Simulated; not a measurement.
# Angle-resolved view of the (100) face of wurtzite AlN (12-atom slab), part 2 of 2

Aim: the bands that angle-resolved photoemission would see on the (100) face of wurtzite AlN (12-atom slab), and the vacuum level.

DFT, PBEsol, plane-wave PAW, scalar-relativistic; PAW set soft_1.

So far, gap on the k-mesh (eV): step 2 (relaxation) 2.50.

### 3. Bands by layer

The main run: bands along the zone's path, each state's share in the top and middle regions, the DOS and the planar potential.

input.yaml

```yaml
crystal:
  lattice:
    - [3.113, 0.0, 0.0]
    - [0.0, 4.981, 0.0]
    - [0.0, 0.0, 19.290519858]
  atoms:
    - { symbol: "N", position: [0.5, 0.1235301001, 0.6611210578] }
    - { symbol: Al, position: [0.5, 0.4761151352, 0.6510920918] }
    - { symbol: Al, position: [1.0, 0.0076426884, 0.6208930211] }
    - { symbol: "N", position: [1.0, 0.6259266611, 0.6184696684] }
    - { symbol: Al, position: [1.0, 0.5, 0.523292418] }
    - { symbol: "N", position: [1.0, 0.12, 0.523292418] }
    - { symbol: Al, position: [0.5, 0.0, 0.476707582] }
    - { symbol: "N", position: [0.5, 0.62, 0.476707582] }
    - { symbol: Al, position: [0.5, 0.5076426884, 0.3791069789] }
    - { symbol: "N", position: [0.5, 0.1259266611, 0.3815303316] }
    - { symbol: "N", position: [1.0, 0.6235301001, 0.3388789422] }
    - { symbol: Al, position: [1.0, -0.0238848648, 0.3489079082] }
kpoints:
  mp_grid: { grid: [8, 6, 1] }
scf:
  occupations: { method: fermi_dirac, width: 0.02 }
  n_extra_bands: 11
hamiltonian:
  xc: pbesol
  pseudopotentials: { kind: paw, paw: { folder: soft_1 }, xc_functional: pbe }
output:
  forces: true
  write_potential: true
  volumetric_format: []
  dos:
    projected: true
    de: 0.05
    e_range: [-30, 12]
    method: { smearing: { sigma: 0.12, scheme: gaussian } }
  eigenstates:
    kpoints:
      - [0.5, 0.0, 0.0]
      - [0.45833333, 0.0, 0.0]
      - [0.41666667, 0.0, 0.0]
      - [0.375, 0.0, 0.0]
      - [0.33333333, 0.0, 0.0]
      - [0.29166667, 0.0, 0.0]
      # [... 28 more points ...]
      - [0.5, 0.16666667, 0.0]
      - [0.5, 0.08333333, 0.0]
    e_range: [-8.0, 6.0]
    unfold:
      supercell_matrix: [[1, 0, 0], [0, 1, 0], [0, 0, 1]]
      layers:
        axis: 3
        edges: [0.131523, 0.429119, 0.429219, 0.571992, 0.572092, 0.868476]
```

Command:

```
$ dft run input.yaml --threads 4 --pin off --max-ram 11264MiB --backend cpu --events-out ev --progress --plain --runs-dir out
```

Numbers of over 12 decimals in the logs are rounded to 6 here.

Output:

```text
[...]
Crystal: 12 atoms, lattice volume = 299.116 Å³
Basis set: ecut = 420 eV, 5895 PW (Γ), exchange–correlation on 48×72×270 points (8 copies of the dense FFT grid, shifted against one another)
Bands: 35, of which v1, the nominal top of the filled ones, is band 24 counted from 1 (23 counted from 0)
Symmetry: 4 space group operations
[...]
k-points: 20 of 48 (time reversal used)
[...]
SCF iter   1: F=—  HF=-5448.080908 eV  |F-HF|=—  |Δ(HF+E_count)|=         —  Δρ=1.15e-1  dr2=5.27e1  ethr=3.10e-3  ⟨swp⟩=8.9  Hψ=4059  notcnv=0  defer=3
[...]
SCF iter  10: F=-5431.286052 eV  HF=-5431.286052 eV  |F-HF|=3.70e-8  |Δ(HF+E_count)|=   1.94e-7  Δρ=4.27e-6  dr2=7.48e-8  ethr=2.08e-10  ⟨swp⟩=24.9  Hψ=8485  notcnv=0
SCF 1 converged in 10 iterations: F = -5431.286052 eV  dr2 = 7.48e-8
[...]
NSCF: frozen V_eff on 36 k-points
[...]
SCF converged after 10 iterations
Free energy (F): -5431.286052 eV
[...]
Internal energy: -5431.286052 eV  (E = F + TS)
E sigma→0 (E₀):  -5431.286052 eV
Fermi energy:    1.080657 eV
[...]
--- Forces (eV/Å), atoms counted from 1 ---
  atom   1  N      0.00000000    -0.00614745     0.00977032
  atom   2  Al     0.00000000    -0.00238872    -0.01286785
  atom   3  Al     0.00000000     0.00453942    -0.02633159
  atom   4  N      0.00000000     0.00754573     0.01643361
  atom   5  Al     0.00000000     0.16031985    -0.77914249
  atom   6  N      0.00000000    -0.16385875    -0.28170145
  atom   7  Al     0.00000000     0.16031985     0.77914249
  atom   8  N      0.00000000    -0.16385875     0.28170145
  atom   9  Al     0.00000000     0.00453942     0.02633159
  atom  10  N      0.00000000     0.00754573    -0.01643361
  atom  11  N      0.00000000    -0.00614745    -0.00977032
  atom  12  Al     0.00000000    -0.00238872     0.01286785
  max |Σ_I F_I| component: 2.02e-5 eV/Å
--- Band table (eV; the first three rows and the last of 20) ---
  k-point 0: bands = [... 20 lower, -0.6297, -0.5155, -0.4203, -0.2481, 2.3169, 2.9610, 4.8504, 5.2825, ... 7 higher]
  k-point 1: bands = [... 20 lower, -0.6718, -0.5683, -0.4722, -0.3019, 2.6350, 3.0641, 4.6988, 5.2778, ... 7 higher]
  k-point 2: bands = [... 20 lower, -0.7396, -0.5983, -0.5886, -0.3660, 3.0318, 3.1930, 4.6285, 5.1652, ... 7 higher]
  k-point 19: bands = [... 20 lower, -1.3030, -1.3030, -0.2314, -0.2314, 3.6906, 3.6906, 5.0961, 5.0961, ... 7 higher]
```

The job ended after 19 s (4 threads of Arm Neoverse V2, shared host; peak memory 0.76 GiB; 75 s of CPU time).

This step gave:

```yaml
free_energy: -5431.2861 eV
fermi_energy: 1.081 eV
gap_on_the_k_mesh: 2.498 eV
zero_of_energy: valence-band maximum
share_of_occupied_states_in_no_projected_shell: 0.0086 of the occupied states in the window
ionisation_potential_upper_face: 5.605 eV
ionisation_potential_lower_face: 5.605 eV
```

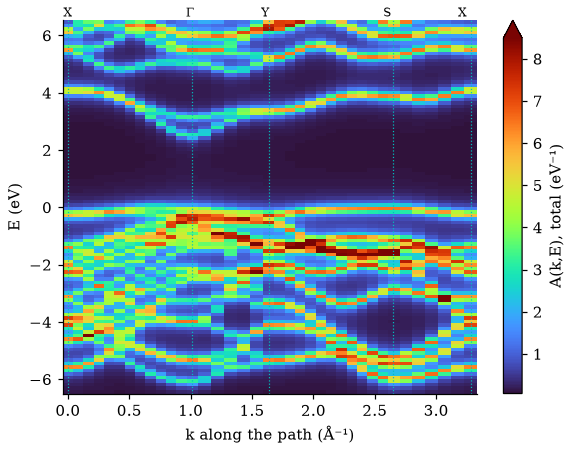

A(k,E), total over k along the path and E. Zero: valence-band maximum.

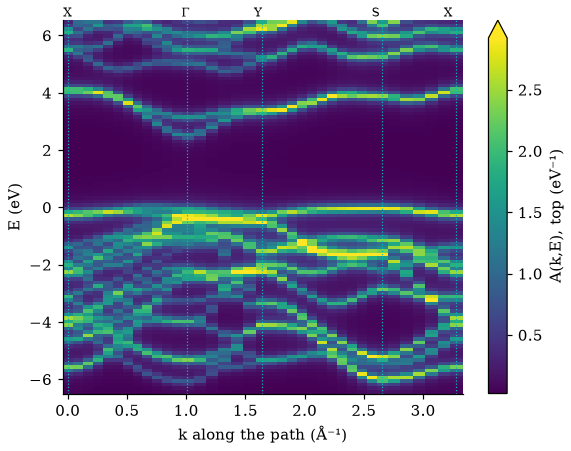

A(k,E), top over k along the path and E. Zero: valence-band maximum.

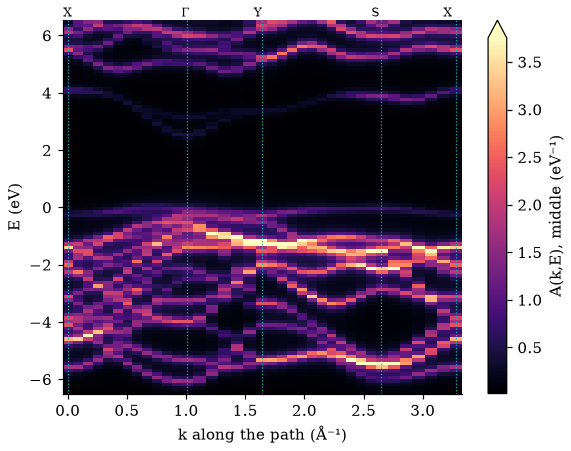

A(k,E), middle over k along the path and E. Zero: valence-band maximum.

Peaks of A(k,E) at the labelled points: for each region the eleven nearest the zero at most, each over 6 % of that point's highest, and the highest may be left out; weight and spread sum the levels within three half widths or 0.3 eV, so near peaks share levels. Peaks of the spectral function, the first 40 of 132 rows:

```tsv
point	weight on	E (eV)	A (1/eV)	weight near the peak	rms spread of levels (eV)
X	total	-5.6	6.502	2	0
X	total	-4.62	6.782	2	0
X	total	-4.08	7.591	4	0.126
X	total	-3.84	7.534	4	0.126
X	total	-3.16	6.751	2	0
X	total	-2.28	7.158	2	0
X	total	-1.96	7.175	2	0
X	total	-1.38	6.717	2	0
X	total	-0.26	6.453	2	0
X	total	4.08	6.401	2	0
X	total	5.52	6.549	2	0
X	top	-5.6	2.368	0.731	0
X	top	-4.62	1.697	0.487	0
X	top	-4.08	2.556	1.386	0.126
X	top	-3.84	2.645	1.386	0.126
X	top	-3.16	2.159	0.638	0
X	top	-2.28	2.602	0.745	0
X	top	-1.98	2.136	0.584	0
X	top	-1.38	1.573	0.456	0
X	top	-0.26	2.966	0.926	0
X	top	4.08	2.743	0.859	0
X	top	5.52	2.009	0.61	0
X	middle	-5.6	1.749	0.532	0
X	middle	-4.62	3.376	1.022	0
X	middle	-4.08	2.464	1.221	0.126
X	middle	-3.84	2.232	1.221	0.126
X	middle	-3.16	2.404	0.716	0
X	middle	-2.28	1.95	0.509	0
X	middle	-1.96	2.901	0.83	0
X	middle	-1.38	3.551	1.081	0
X	middle	-0.26	0.518	0.148	0
X	middle	4.08	0.897	0.276	0
X	middle	5.52	2.499	0.77	0
Γ	total	-2.5	4.276	2	0.1
Γ	total	-2.3	4.926	3	0.147
Γ	total	-2.16	4.613	2	0.081
Γ	total	-1.4	4.486	2	0.094
Γ	total	-1.22	4.958	3	0.161
Γ	total	-1.02	4.863	3	0.19
Γ	total	-0.76	5.021	3	0.2
```

The DOS has structure finer than the step of the table below, so its rows give means over 2 eV, whole bins alone (the curve runs from -17.1 to 7.24 eV). Peaks (eV: height): total -12.2: 9.48, -2.3: 9.61, -1.1: 11.6, -0.2: 12.4; N 2p -3.2: 5.04, -2.3: 7.58, -1.1: 10.1, -0.2: 10.6; Al 3p -12.2: 2.40, 3.8: 4.27, 6.2: 3.31, 7.1: 2.61; N 2s -13.7: 2.97, -12.2: 6.48, 6.1: 1.10; Al 3s -14.7: 0.642, -5.1: 1.21, -4.5: 0.742, 3.8: 0.833.

Table of DOS by E, zero at the valence-band maximum; means over each step; values in states/eV/cell:

```tsv
E (eV)	total	N 2p	Al 3p	N 2s	Al 3s
-16	0.166	0.00127	0.0279	0.0821	0.0547
-14	3.11	0.0289	0.862	1.85	0.354
-12	2.73	0.0363	0.679	1.84	0.156
-10	0	0	0	0	0
-8	0	0	0	0	0
-6	2.52	1.59	0.453	0.0827	0.389
-4	4.75	3.24	0.752	0.213	0.500
-2	7.27	5.90	0.961	0.102	0.221
0	3.46	3.01	0.307	0.0468	0.0324
2	0.103	0.0111	0.0316	0.0201	0.0344
4	2.14	0.316	1.26	0.150	0.298
6	4.98	0.620	2.02	0.622	0.346
```

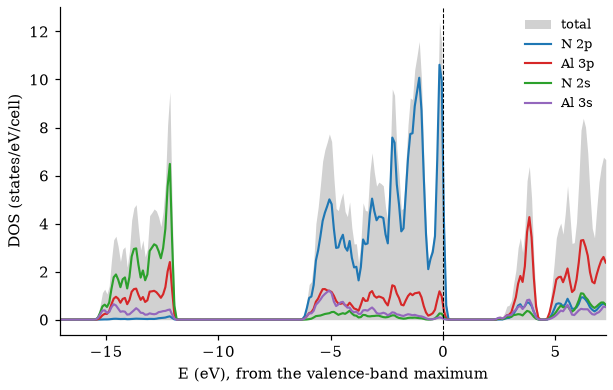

DOS against E.

This run's widths, added to any smearing of the DOS itself: Gaussian 0.1 eV, Lorentzian 0.1 eV plus 0.03 an eV of depth. The intensity by binding energy, zero at the valence-band maximum; values in % of the maximum within 13 eV:

```tsv
binding energy (eV)	21.2 eV	60 eV	1486.7 eV	2984.3 eV	9251.7 eV
0.0	66.6	66.3	14.5	10.2	7.44
2.5	40.8	29.1	15.5	13.5	13.2
5.0	39.2	28.6	31.0	32.6	38.4
7.5	0.637	0.589	1.07	1.09	1.18
10.0	0.186	0.613	2.41	2.44	2.50
12.5	-	20.5	91.0	91.9	92.7
15.0	-	4.13	27.7	29.4	31.8
```

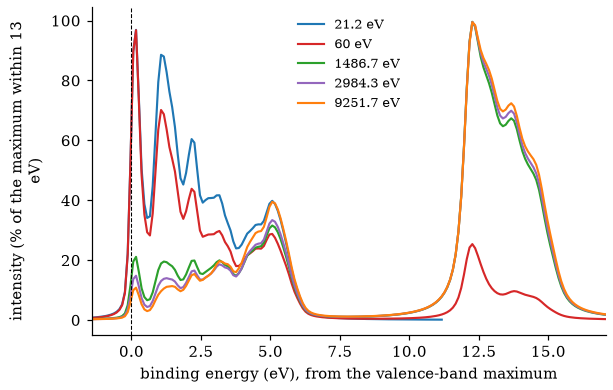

Intensity, plotted against binding energy.

Maxima picked by a test of local sharpness, so broad peaks and shoulders can be missing; peaks within 0.45 eV of a curve's cut are left out. Valence peaks, by row:

```tsv
photon energy (eV)	binding energy (eV)	height (% of the maximum within 13 eV)	main shell	its share (%)
21.2	5.039	39.85	N 2p	98.34
21.2	3.139	41.97	N 2p	98.99
21.2	2.839	40.77	N 2p	99.15
21.2	2.189	61.25	N 2p	99.35
21.2	1.089	89.42	N 2p	99.66
21.2	0.1386	100	N 2p	99.74
60	13.79	9.663	N 2s	85.05
60	12.24	25.44	N 2s	90.85
60	5.039	28.93	N 2p	88.29
60	3.139	29.85	N 2p	92.09
60	2.189	44.34	N 2p	95.14
60	1.089	70.58	N 2p	97.78
60	0.1386	100	N 2p	97.33
1487	13.69	67.41	N 2s	89.13
1487	12.29	100	N 2s	92.85
1487	5.089	31.57	Al 3s	51.96
1487	3.139	19.93	Al 3s	36.52
1487	2.239	20.22	N 2p	42.58
1487	1.189	19.58	N 2p	61.5
1487	0.1386	21.78	N 2p	56.99
2984	13.69	69.93	N 2s	87.9
2984	12.29	100	N 2s	92.22
2984	5.089	33.43	Al 3s	64.8
2984	3.189	18.67	Al 3s	51.79
2984	2.239	16.75	Al 3s	37.22
2984	1.239	14.01	N 2p	41.94
2984	0.1386	15.26	N 2s	40.06
9252	13.69	72.4	N 2s	85.2
9252	12.29	100	N 2s	90.65
9252	5.089	39.59	Al 3s	77.12
9252	3.189	19.78	Al 3s	68.32
9252	2.239	15.52	Al 3s	56.3
9252	1.489	11.37	Al 3s	58.87
9252	0.1386	11.15	N 2s	54.05
```

From the valence-band maximum. Planar mean, electrostatic potential against z:

```tsv
z (Å)	planar mean, electrostatic potential (eV)
0	5.61
2	5.61
4	5.59
6	0.0941
8	-0.601
10	-5.46
12	-6.79
14	4.91
16	5.60
18	5.60
```

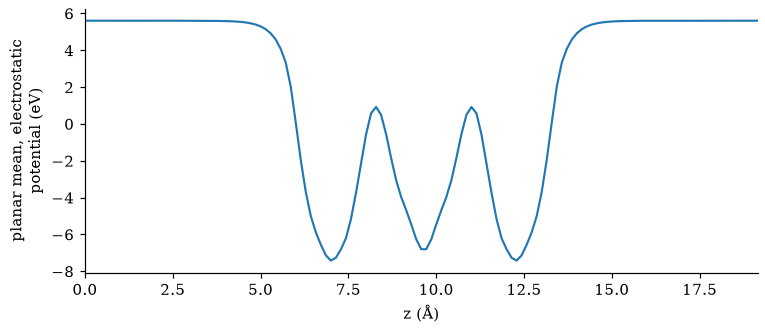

Planar mean, electrostatic potential against z.

The intensity has structure finer than the step of the table below, so its rows give means over 1 eV, whole bins alone (the curve runs from -17.1 to 1.44 eV). Peaks (eV: height): N K -5.1: 47.9, -1.2: 99.9, -0.2: 81.1; N K, E along x -4.6: 46.0, -2.3: 82.1, -1.2: 90.5; N K, E along y -5.0: 59.6, -1.2: 144; N K, E along z -1.2: 65.3, -0.2: 178; Al K-beta -12.6: 98.4, -5.2: 93.4, -2.2: 99.8.

Shapes are the site's partial DOS without matrix elements, which overweights lines from ligand s bands. Intensity against emission energy less the core level's binding energy, zero at the valence-band maximum; means over each step; 7 of 9 lines; values in % of the unpolarised maximum:

```tsv
emission energy less the core level's binding energy (eV)	N K	N K, E along x	N K, E along y	N K, E along z	Al K-beta	Al K-beta, E along x	Al K-beta, E along y
-16	0.0944	0.0915	0.102	0.0897	10.4	11.3	11.0
-15	0.251	0.224	0.299	0.229	40.1	43.7	42.3
-14	0.424	0.403	0.477	0.391	80.4	95.6	81.2
-13	0.577	0.383	0.603	0.745	94.5	106	114
-12	0.610	0.392	0.565	0.874	68.1	89.3	78.3
-11	0.237	0.229	0.240	0.242	14.8	19.3	16.6
-10	0.267	0.283	0.277	0.240	6.20	7.45	6.87
-9	0.378	0.414	0.395	0.325	4.40	4.96	4.79
-8	0.629	0.706	0.663	0.517	4.63	4.88	4.95
-7	1.50	1.79	1.62	1.10	8.26	8.22	9.03
-6	14.6	19.6	14.9	9.20	40.2	39.4	43.7
-5	43.0	44.1	50.2	34.7	86.2	79.4	92.3
-4	34.4	37.3	34.8	31.0	70.5	64.2	74.1
-3	49.1	55.4	37.6	54.2	90.9	94.4	72.1
-2	65.6	72.4	69.8	54.7	94.6	104	84.2
-1	77.6	79.0	102	52.0	76.2	70.1	74.2
0	45.0	23.0	20.6	91.4	40.5	25.2	26.2
```

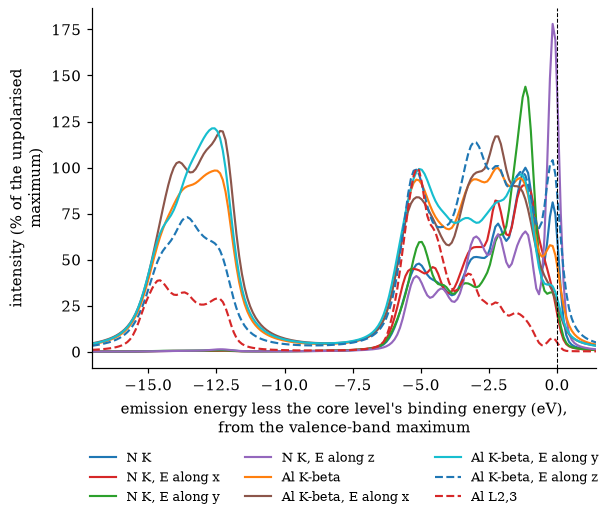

Intensity, plotted against emission energy less the core level's binding energy.

Sums over each group's atoms; left-over states aren't shared out by site. Site centres, by row:

```tsv
group	element	shell	occupied states	centre of occupied part (eV)	centre up to the window's top (eV)
layer 1	N	2s	1.423	-11.4	-8.765
layer 1	N	2p	4.594	-1.617	-1.074
layer 1	Al	3s	0.5842	-7.22	-1.737
layer 1	Al	3p	1.266	-6.756	0.2019
layer 2	Al	3s	0.5547	-7.29	-4.883
layer 2	Al	3p	1.38	-6.873	-2.212
layer 2	N	2s	1.398	-13	-9.386
layer 2	N	2p	4.617	-3.327	-2.686
layer 3	Al	3s	0.568	-7.333	-4.981
layer 3	Al	3p	1.396	-7.361	-1.898
layer 3	N	2s	1.405	-12.16	-9.04
layer 3	N	2p	4.589	-2.54	-2.081
middle	Al	3s	0.568	-7.333	-4.981
middle	Al	3p	1.396	-7.361	-1.898
middle	N	2s	1.405	-12.16	-9.04
middle	N	2p	4.589	-2.54	-2.081
other layers	Al	3s	1.139	-7.254	-2.947
other layers	Al	3p	2.646	-6.817	-0.7792
other layers	N	2s	2.821	-12.19	-9.081
other layers	N	2p	9.211	-2.474	-1.881
```

The spectra weight each projected shell by its atomic cross section (Dirac–Hartree–Slater) and angular factor, for unpolarised light with the analyser at 54.7° from the beam. Broadening, on top of any smearing of the DOS itself: a Gaussian of 0.1 eV and a Lorentzian of 0.1 eV plus 0.03 times the binding energy (full widths), Fermi edge at 300 K. Each atom is damped by exp[−depth/(λ cos θ)], θ = 75° from the normal, λ from the universal curve. Curves are cut 10 eV under the photon energy, above any shell that the free atom's threshold puts out of reach, or at the lower edge of the window: 11.2 eV at 21.2 eV, 17.1 eV at 60 eV, 17.1 eV at 1486.7 eV, 17.1 eV at 2984.3 eV and 17.1 eV at 9251.7 eV. Dipole terms alone, which is rough above 3 keV; no background, satellites or final-state effects.

How the area divides among the shells (%):

```tsv
shell	21.2 eV	60 eV	1486.7 eV	2984.3 eV	9251.7 eV
N 2s	0.0	16.6	68.2	69.6	67.1
N 2p	99.2	79.0	10.7	5.4	1.7
Al 3s	0.4	1.6	16.6	21.9	29.7
Al 3p	0.4	2.8	4.5	3.1	1.5
```

Regions along c: top from 11.0 to 16.8 Å, middle from 8.3 to 11.0 Å.

States with weight above 0.08 nearest the zero at X of the zone, within the window kept, -6.1 to 6.5 eV (levels that the program groups as degenerate share a row):

```tsv
E (eV)	weight, total	weight, top	weight, middle
-4.62	2.00	0.49	1.02
-4.08	2.00	0.68	0.65
-3.83	2.00	0.71	0.57
-3.15	2.00	0.64	0.72
-2.29	2.00	0.74	0.51
-1.97	2.00	0.58	0.83
-1.38	2.00	0.46	1.08
-0.25	2.00	0.93	0.15
4.07	2.00	0.86	0.28
5.51	2.00	0.61	0.77
```

States with weight above 0.08 nearest the zero at Γ of the zone, within the window kept, -6.1 to 6.5 eV (levels that the program groups as degenerate share a row):

```tsv
E (eV)	weight, total	weight, top	weight, middle
-2.14	1.00	0.32	0.35
-1.41	1.00	0.12	0.76
-1.22	1.00	0.30	0.40
-1.01	1.00	0.44	0.12
-0.76	1.00	0.21	0.57
-0.52	1.00	0.23	0.54
-0.45	1.00	0.49	0.01
-0.34	1.00	0.46	0.08
-0.24	1.00	0.30	0.41
-0.07	1.00	0.39	0.21
```

States with weight above 0.08 nearest the zero at Y of the zone, within the window kept, -6.1 to 6.5 eV (levels that the program groups as degenerate share a row):

```tsv
E (eV)	weight, total	weight, top	weight, middle
-4.12	2.00	0.81	0.38
-3.35	2.00	0.63	0.73
-2.21	2.00	0.93	0.14
-1.98	2.00	0.54	0.91
-1.54	2.00	0.71	0.58
-1.21	2.00	0.25	1.50
-0.54	2.00	0.82	0.37
-0.28	2.00	0.76	0.47
3.35	2.00	0.94	0.11
5.19	2.00	0.58	0.82
```

States with weight above 0.08 nearest the zero at S of the zone, within the window kept, -6.1 to 6.5 eV (levels that the program groups as degenerate share a row):

```tsv
E (eV)	weight, total	weight, top	weight, middle
-5.50	2.00	0.16	1.68
-5.24	2.00	0.91	0.17
-2.86	2.00	0.71	0.58
-2.18	2.00	0.39	1.22
-1.66	2.00	0.91	0.18
-1.49	2.00	0.39	1.22
-1.12	2.00	0.72	0.55
-0.05	2.00	0.89	0.23
3.87	2.00	0.78	0.43
5.28	2.00	0.74	0.51
```

The largest force component on a free atom is 0.026 eV/Å, so the atoms are at rest for these settings too.

### 4. Results

```yaml
ionisation_potential: 5.60 eV
electron_affinity_kohn_sham: 3.11 eV
states_held_at_the_top: -0.45 eV at Γ (49 % on each face); -2.30 eV at Γ (49 % on each face)
```

What this shows: The valence top of the (100) face of wurtzite AlN (12-atom slab) lies 5.60 eV below the vacuum and the lowest empty level 3.11 eV. The gap on the path is indirect, from a point between X and Γ to Γ. 2 levels of weight over 0.3 between −3.0 and 3.0 eV at the labelled points keep to the outer layers (over 36 % in the top region, under 6 % in the middle), as surface states do (in so thin a slab a quantum-well level with a node in the middle can look the same); of these the nearest to the zero is at -0.45 eV (Γ). At 21.2 eV the valence spectrum has its highest listed peaks within 10.8 eV at 0.1 eV (N 2p), 1.1 eV (N 2p), 2.2 eV (N 2p), 2.8 eV (N 2p) and 3.1 eV (N 2p). At 1486.7 eV the valence spectrum has its highest listed peaks within 13 eV at 5.1 eV (Al 3s) and 12.3 eV (N 2s). The shell named is the one with most of the intensity, cross sections included, not always the one with most states there. In the main run, from 1486.7 eV towards hard X-rays the Al 3s share grows by 13 points, as its cross section falls more slowly with photon energy than those of the shells it gains on. The slab's own atoms span 6.2 Å, so bulk bands appear as a few quantum-well levels, and states of the two faces can mix. The affinity uses the Kohn–Sham gap, which is too small, so the true affinity is lower and the true ionisation potential usually higher.

[Logs are printed without paths, hosts, clocks, repeated set-up lines and the standing remarks that a program may print on its own settings, such as how far it seeks lower states.]

[Hosts, paths, dates, database ids (printed as entryN), source tags and the programs' standing remarks are cut or masked in the printed files.]

[Maps of the electrostatic potential energy from the program leave out the sawtooth potential of an applied field or a dipole correction, so their vacuum need not be flat; work functions include it.]
